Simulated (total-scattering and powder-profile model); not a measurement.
# When intensities mislead: texture in Bi₂O₃

Bi₂O₃ in the tetragonal space group P4̄b2, with a = 7.743 Å and c = 5.630 Å. The lines were simulated for Cu Kα₁ and Kα₂ radiation, once for crystallites that point in all directions alike and once for a sample with a preferred orientation. Lines that stand closer than their width are drawn as one, and each pattern is scaled to its own strongest.

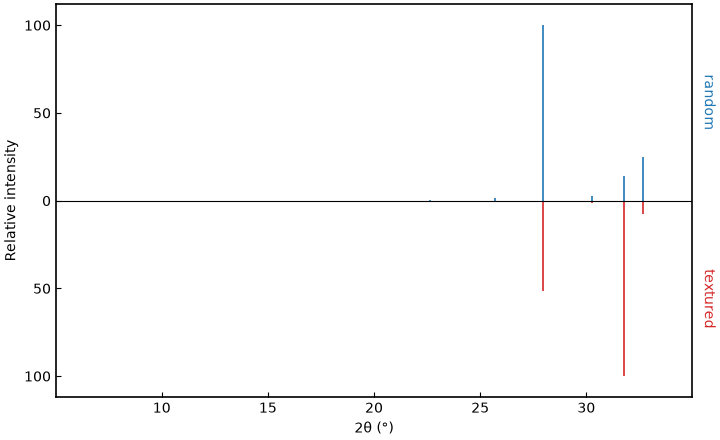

The clearest sign is the peak at 31.8°, (002): 14 % of the strongest in the random powder, 100 % in the textured one. The texture follows the March–Dollase function with parameter 0.5, under 1: crystallites lie mostly with (001) planes parallel to the sample's surface, as plates do, and reflections of planes near to them gain. Positions don't change, so such a pattern still fits the lattice but not the intensities that the structure alone would give.
